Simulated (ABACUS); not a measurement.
Te: band-structure run (part 1 of 2)

Te (3 atoms in the cell), computed with Kohn-Sham DFT of a periodic cell, LDA, PseudoDojo NC SR 0.4.1 LDA stringent, no spin polarisation (ABACUS 3.10.1).

The structure derives from an entry of the Crystallography Open Database. It belongs to a series of runs on one base structure; here: bands on the converged density.

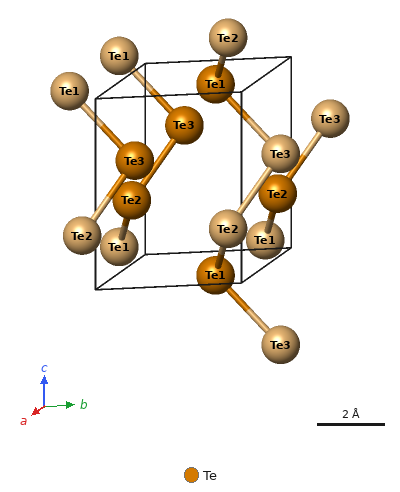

**Figure 1.** The input geometry (ball-and-stick view of the cell of the calculation, seen slightly off an axis; neighbours outside the cell are drawn fainter; atoms are numbered from 1 in the order of the input). Near neighbours in the crystal (not all of them lie inside the picture): Te has 2 Te at 2.86 Å.

## Input
```
INPUT_PARAMETERS
suffix              Te
calculation         nscf
basis_type          pw
pseudo_dir          ./
symmetry            -1
dft_functional      pz
ecutwfc             103.0
pseudo_rcut         10
nspin               1
nbands              50
ks_solver           dav
smearing_method     fd
smearing_sigma      0.00367493
scf_thr             1e-08
scf_nmax            100
mixing_type         broyden
mixing_beta         0.7
init_chg            file
pw_diag_thr         1e-07
out_band            1
kpar                4
```

## File STRU
```
ATOMIC_SPECIES
Te 127.6000 Te.upf

LATTICE_CONSTANT
1.8897261246

LATTICE_VECTORS
4.4540000000 0.0000000000 0.0000000000
-2.2270000000 3.8572771485 0.0000000000
0.0000000000 0.0000000000 5.9240000000

ATOMIC_POSITIONS
Direct

Te
0.0
3
0.7310000000 0.7310000000 0.0000000000 1 1 1
0.2690000000 0.0000000000 0.3333333333 1 1 1
0.0000000000 0.2690000000 0.6666666667 1 1 1
```

## File KPT
```
K_POINTS
12
Line
0.00000000 0.00000000 0.00000000 10 // G
0.50000000 0.00000000 0.00000000 10 // M
0.33333333 0.33333333 0.00000000 10 // K
0.00000000 0.00000000 0.00000000 10 // G
0.00000000 0.00000000 0.50000000 10 // A
0.50000000 0.00000000 0.50000000 10 // L
0.33333333 0.33333333 0.50000000 10 // H
0.00000000 0.00000000 0.50000000 1 // A
0.50000000 0.00000000 0.50000000 10 // L
0.50000000 0.00000000 0.00000000 1 // M
0.33333333 0.33333333 0.00000000 10 // K
0.33333333 0.33333333 0.50000000 1 // H
```

Machine: 4 threads of Intel Xeon @ 2.50GHz (Skylake/Cascade Lake), 16 GiB of memory available, shared host.

Launch command:
```bash
OMP_NUM_THREADS=1 mpirun -np 4 abacus > log
```

## Log
```
ABACUS v3.10.1

               Atomic-orbital Based Ab-initio Computation at UStc

 ------------------------------------------------------------------------------------

 READING GENERAL INFORMATION
                           global_out_dir = OUT.Te/
                           global_in_card = INPUT
                               pseudo_dir = ./
                              orbital_dir =
                                    DSIZE = 4
                                    GSIZE = 1

 READING UNITCELL INFORMATION
                                    ntype = 1
                  lattice constant (Bohr) = 1.88973
              lattice constant (Angstrom) = 1

 READING ATOM TYPE 1
                               atom label = Te
                      L=0, number of zeta = 1
                      L=1, number of zeta = 1
                      L=2, number of zeta = 1
             number of atom for this type = 3

                        TOTAL ATOM NUMBER = 3
DIRECT COORDINATES
    atom                   x                   y                   z     mag                  vx                  vy                  vz
taud_Te1            0.7310000000        0.7310000000        0.0000000000  0.0000        0.0000000000        0.0000000000        0.0000000000
taud_Te2            0.2690000000        0.0000000000        0.3333333333  0.0000        0.0000000000        0.0000000000        0.0000000000
taud_Te3            0.0000000000        0.2690000000        0.6666666667  0.0000        0.0000000000        0.0000000000        0.0000000000

                          Volume (Bohr^3) = 686.82
                             Volume (A^3) = 101.776

 Lattice vectors: (Cartesian coordinate: in unit of a_0)
               +4.454                  +0                  +0
               -2.227            +3.85728                  +0
                   +0                  +0              +5.924
 Reciprocal vectors: (Cartesian coordinate: in unit of 2 pi/a_0)
            +0.224517           +0.129625                  -0
                   -0            +0.25925                  -0
                   +0                  -0           +0.168805
 The esolver type has been set to : ksdft_pw

                PAO radial cut off (Bohr) = 10

 Read in pseudopotential file is Te.upf
                     pseudopotential type = NC
          exchange-correlation functional = SLAPWNOGXNOGC
                 nonlocal core correction = 1
                        valence electrons = 24
                                     lmax = 2
                           number of zeta = 5
                     number of projectors = 6
                           L of projector = 0
                           L of projector = 0
                           L of projector = 1
                           L of projector = 1
                           L of projector = 2
                           L of projector = 2
 XC functional updated to : pz
          exchange-correlation functional = PZ
     initial pseudo atomic orbital number = 39

 SETUP THE ELECTRONS NUMBER
            electron number of element Te = 24
      total electron number of element Te = 72
            AUTOSET number of electrons:  = 72
                           occupied bands = 36
                                   NBANDS = 50
                                   NLOCAL = 27

%%%%%%%%%%%%%%%%%%%%%%%%%%%%%%%%%%%%%%%%%%%%%%%%%%%%%%%%%%%%%%%%%%%%%%%%%%%%%%%%%%%%%%%%%%%%%%%%%%%%%%%%%%
 Warning: the number of valence electrons in pseudopotential > 6 for Te: [Kr] 4d10 5s2 5p4
 Pseudopotentials with additional electrons can yield (more) accurate outcomes, but may be less efficient.
 If you're confident that your chosen pseudopotential is appropriate, you can safely ignore this warning.
%%%%%%%%%%%%%%%%%%%%%%%%%%%%%%%%%%%%%%%%%%%%%%%%%%%%%%%%%%%%%%%%%%%%%%%%%%%%%%%%%%%%%%%%%%%%%%%%%%%%%%%%%%

 SETUP THE PLANE WAVE BASIS
 energy cutoff for charge/potential (unit:Ry) = 412
            fft grid for charge/potential = [ 60, 60, 75 ]
                        fft grid division = [ 1, 1, 1 ]
        big fft grid for charge/potential = [ 60, 60, 75 ]
                                     nbxx = 270000
                                     nrxx = 270000

 SETUP PLANE WAVES FOR CHARGE/POTENTIAL
                    number of plane waves = 97009
                         number of sticks = 2017

 PARALLEL PW FOR CHARGE/POTENTIAL
     PROC   COLUMNS(POT)             PW
        1           2017          97009
 --------------- sum -------------------
        1           2017          97009
                            number of |g| = 4150
                                  max |g| = 37.2637
                                  min |g| = 0

----------- Double Check Mixing Parameters Begin ------------
mixing_type: broyden
mixing_beta: 0.7
mixing_gg0: 1
mixing_gg0_min: 0.1
mixing_ndim: 8
----------- Double Check Mixing Parameters End ------------

 SETUP K-POINTS
                                    nspin = 1
                                   nkstot = 93
K-POINTS DIRECT COORDINATES
 KPOINTS    DIRECT_X    DIRECT_Y    DIRECT_Z  WEIGHT
       1  0.00000000  0.00000000  0.00000000  1.0000
       2  0.05000000  0.00000000  0.00000000  1.0000
       3  0.10000000  0.00000000  0.00000000  1.0000
       4  0.15000000  0.00000000  0.00000000  1.0000
       5  0.20000000  0.00000000  0.00000000  1.0000
       6  0.25000000  0.00000000  0.00000000  1.0000
       7  0.30000000  0.00000000  0.00000000  1.0000
       8  0.35000000  0.00000000  0.00000000  1.0000
       9  0.40000000  0.00000000  0.00000000  1.0000
      10  0.45000000  0.00000000  0.00000000  1.0000
      11  0.50000000  0.00000000  0.00000000  1.0000
      12  0.48333333  0.03333333  0.00000000  1.0000
      13  0.46666667  0.06666667  0.00000000  1.0000
      14  0.45000000  0.10000000  0.00000000  1.0000
      15  0.43333333  0.13333333  0.00000000  1.0000
      16  0.41666666  0.16666666  0.00000000  1.0000
      17  0.40000000  0.20000000  0.00000000  1.0000
      18  0.38333333  0.23333333  0.00000000  1.0000
      19  0.36666666  0.26666666  0.00000000  1.0000
      20  0.35000000  0.30000000  0.00000000  1.0000
      21  0.33333333  0.33333333  0.00000000  1.0000
      22  0.30000000  0.30000000  0.00000000  1.0000
      23  0.26666666  0.26666666  0.00000000  1.0000
      24  0.23333333  0.23333333  0.00000000  1.0000
      25  0.20000000  0.20000000  0.00000000  1.0000
      26  0.16666666  0.16666666  0.00000000  1.0000
      27  0.13333333  0.13333333  0.00000000  1.0000
      28  0.10000000  0.10000000  0.00000000  1.0000
      29  0.06666667  0.06666667  0.00000000  1.0000
      30  0.03333333  0.03333333  0.00000000  1.0000
[... 63 further k points ...]

           k-point number in this process = 24
       minimum distributed K point number = 23

[... K-POINTS CARTESIAN COORDINATES: 24 rows ...]

[... K-POINTS DIRECT COORDINATES: 24 rows ...]

 SETUP PLANE WAVES FOR WAVE FUNCTIONS
     energy cutoff for wavefunc (unit:Ry) = 103
              fft grid for wave functions = [ 60, 60, 75 ]
                    number of plane waves = 14011
                         number of sticks = 559

 PARALLEL PW FOR WAVE FUNCTIONS
     PROC   COLUMNS(POT)             PW
        1            559          14011
 --------------- sum -------------------
        1            559          14011

 SETUP NONLOCAL PSEUDOPOTENTIALS IN PLANE WAVE BASIS
 Te non-local projectors:
 projector 1 L=0
 projector 2 L=0
 projector 3 L=1
 projector 4 L=1
 projector 5 L=2
 projector 6 L=2
      TOTAL NUMBER OF NONLOCAL PROJECTORS = 54

 Init Non-Local PseudoPotential table :
 Init Non-Local-Pseudopotential done.

                                     npwx = 12167

 Make real space PAO into reciprocal space.
       max mesh points in Pseudopotential = 1001
     dq(describe PAO in reciprocal space) = 0.01
                                    max q = 1222

 number of pseudo atomic orbitals for Te is 5
WARNING: norm of atomic wavefunction # 5 of atomic type Te is 0.999978, renormalized

 -------------------------------------------
 NONSELF-CONSISTENT
 -------------------------------------------
                                 init_chg = file
 try to read charge from file
 Read in the charge density: OUT.Te//Te-CHARGE-DENSITY.restart

 PW ALGORITHM --------------- ION=   1  ELEC=   1--------------------------------

 k(1/93) Iter steps (avg)=10 threshold=1e-07

 k(2/93) Iter steps (avg)=10 threshold=1e-07

 k(3/93) Iter steps (avg)=10 threshold=1e-07
 k(4/93) Iter steps (avg)=11 threshold=1e-07
 k(5/93) Iter steps (avg)=13 threshold=1e-07
 k(6/93) Iter steps (avg)=13 threshold=1e-07
 k(7/93) Iter steps (avg)=13 threshold=1e-07
 k(8/93) Iter steps (avg)=14 threshold=1e-07
 k(9/93) Iter steps (avg)=13 threshold=1e-07
 k(10/93) Iter steps (avg)=12 threshold=1e-07
 k(11/93) Iter steps (avg)=13 threshold=1e-07
 k(12/93) Iter steps (avg)=13 threshold=1e-07
 k(13/93) Iter steps (avg)=13 threshold=1e-07
 k(14/93) Iter steps (avg)=13 threshold=1e-07
 k(15/93) Iter steps (avg)=13 threshold=1e-07
 k(16/93) Iter steps (avg)=14 threshold=1e-07
 k(17/93) Iter steps (avg)=14 threshold=1e-07
 k(18/93) Iter steps (avg)=16 threshold=1e-07
 k(19/93) Iter steps (avg)=15 threshold=1e-07
 k(20/93) Iter steps (avg)=14 threshold=1e-07
 k(21/93) Iter steps (avg)=14 threshold=1e-07
 k(22/93) Iter steps (avg)=16 threshold=1e-07
 k(23/93) Iter steps (avg)=15 threshold=1e-07
 k(24/93) Iter steps (avg)=18 threshold=1e-07
[... levels at 24 k points of this process ...]

 Density error is 0.00000000000
                          Error Threshold = 1.00000000000e-07
----------------------------------------------------------
     Energy           Rydberg                 eV
----------------------------------------------------------
 E_KohnSham     -1685.6847807157     -22934.9180496143
 E_KS(sigma->0) -1685.6845983556     -22934.9155684774
 E_Harris       -1685.6847807157     -22934.9180496143
 E_band         -251.7559078825      -3425.3148523655
 E_one_elec     -1267.9634897607     -17251.5283167100
 E_Hartree      595.6283856878       8103.9399358963
 E_xc           -219.5153128732      -2986.6590533284
 E_Ewald        -793.8339990494      -10800.6656531984
 E_entropy(-TS) -0.0003647203        -0.0049622737
 E_descf        0.0000000000         0.0000000000
 E_exx          0.0000000000         0.0000000000
 E_Fermi        0.7407314135         10.0781679108
----------------------------------------------------------

 charge density convergence is achieved
 final etot is -22934.918050 eV
 EFERMI = 10.078167911 eV
```
